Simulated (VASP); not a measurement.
# The band structure of ZnS, by element

Sphalerite (ZnS), cubic, space group F4̄3m (No. 216); a = 5.300 Å. Computed with LDA in VASP (a plane-wave cutoff of 350 eV and 8 × 8 × 8 k-points). The size of the dots shows how much of each state lies on each element, as shares of the weight projected on atoms.

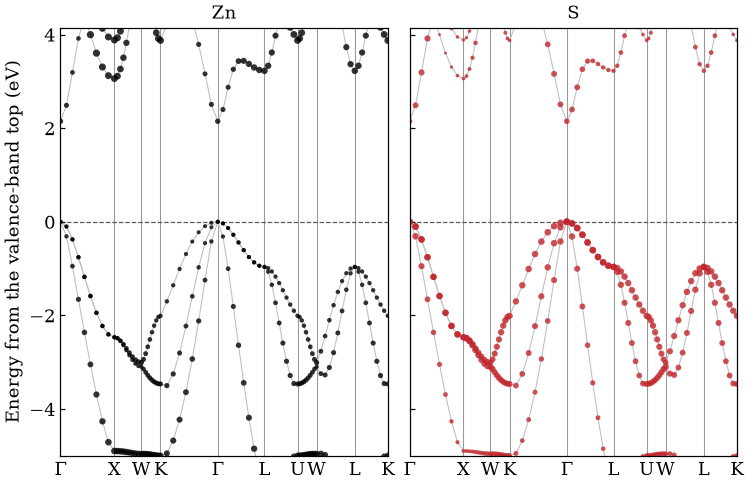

At the valence-band top, at Γ, 73 % of the weight lies on S and 27 % on Zn. At the conduction-band bottom, at Γ, 52 % of the weight lies on S and 48 % on Zn. Both band edges lie at Γ on this path. The smallest gap on the path, 2.15 eV, is a vertical one to within 0.01 eV. LDA as a rule gives too small a gap, so the measured one is probably larger.

Run time: 3.4 s on 4 MPI ranks of Intel Xeon 6975P-C (Granite Rapids), shared host (VASP, SCF and bands, LDA, ZnS, 2 atoms, k-mesh 8×8×8, cutoff 350 eV).
